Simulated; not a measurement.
# LuSe: phonon dispersion

LuSe in the cubic space group Fm3̄m, with a = 5.551 Å. The plot shows phonons computed with PBEsol by density-functional perturbation theory on 4 × 4 × 4 wavevectors, at the computed lattice constants. Acoustic and optical branches have colours of their own. The density of states is smoothed a little.

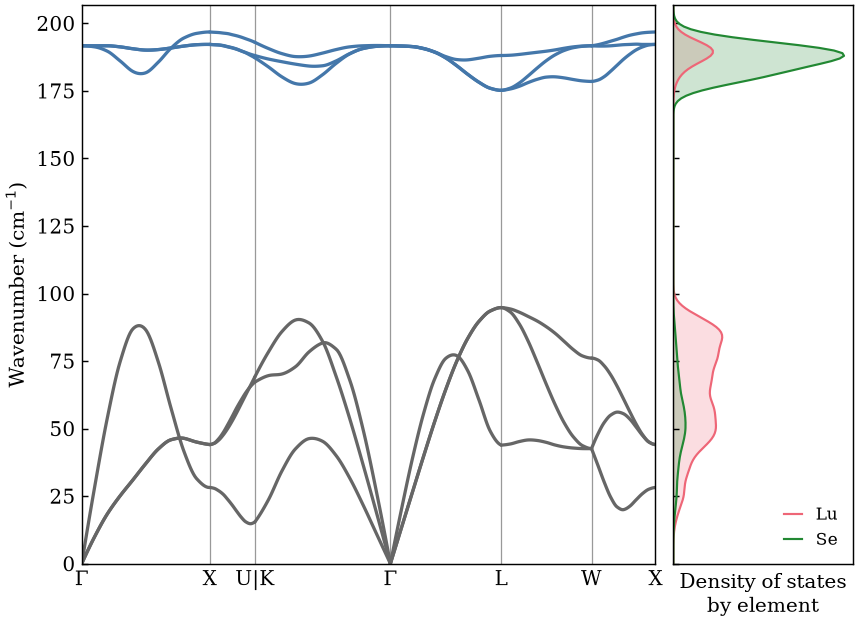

On the lines shown the spectrum ends at 197 cm⁻¹, at X. Between 94.8 and 175 cm⁻¹ there are no modes; this gap parts the acoustic from the optical branches. Lu has most of the kinetic energy under the gap (about 85 %), Se over it (about 85 %). Half of the modes lie below 95.0 cm⁻¹, and the density of states is highest near 189 cm⁻¹. The slopes of the acoustic branches next to Γ give speeds of sound towards X of 1.6 km/s for the two transverse waves and 4.7 km/s for the longitudinal one. With these modes the heat capacity at 300 K is 96 % of the Dulong–Petit value.

Cost of the run (DFPT phonons, PBEsol, LuSe, 2 atoms, k-mesh 16×16×16, cutoff 420 eV, q-mesh 4×4×4): 19 min of wall time on 4 threads of Intel Xeon 6975P-C (Granite Rapids), shared host.
